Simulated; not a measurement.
# RbFeF₃: exchange against distance

RbFeF₃, cubic, space group Pm3̄m (No. 221), a = 4.221 Å. The couplings belong to the antiferromagnetic state, calculated with the PBEsol+U functional (a plane-wave cutoff of 420 eV and 3 × 6 × 6 k-points for the magnetic cell of 10 atoms), with U = 4.5 eV on Fe d; the moments are 3.48 μB on Fe, counted near the atoms alone. They come from small turns of the moments, whose directions were held while everything else could respond. J is defined by E = −Σ J(ij) e(i)·e(j), with unit vectors along the moments and each pair counted twice, so positive values favour parallel moments.

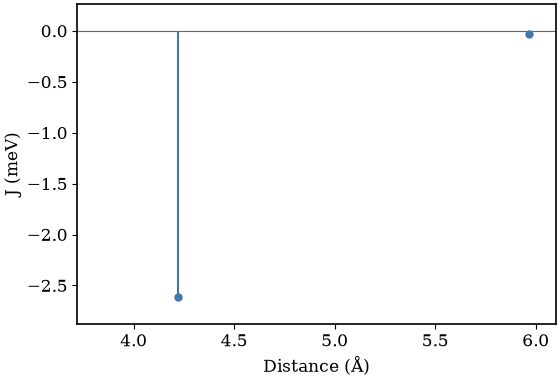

Pairs Fe–Fe at 4.22 Å (6 neighbours) have the strongest coupling: −2.61 meV, which favours antiparallel moments. No pair farther apart than 4.22 Å has more than a tenth of the largest coupling. As a check, the couplings were set against total energies of other collinear orders: the costliest of the three lies 31.3 meV a magnetic atom above this state in self-consistent runs, and 31.3 meV by the couplings. In experiment too, the crystal is an antiferromagnet. The cell is a computed one from the Materials Project, not a measured one.

What the underlying runs cost (PBEsol+U, spin-polarised, RbFeF3, cutoff 420 eV), all on 4 threads of Arm Neoverse V1, shared host:

| run | atoms | k-mesh | wall time |
| --- | --- | --- | --- |
| SCF | 5 | 6×6×6 | 62 s |
| SCF | 10 | 6×6×3 | 8.9 s |
| SCF | 10 | 6×3×6 | 7.7 s |
| SCF, exchange couplings and bands, from a saved state | 10 | 3×6×6 | 5.1 min |

Each time is that of one step. Some steps read the files of earlier runs, which need not all be listed here.
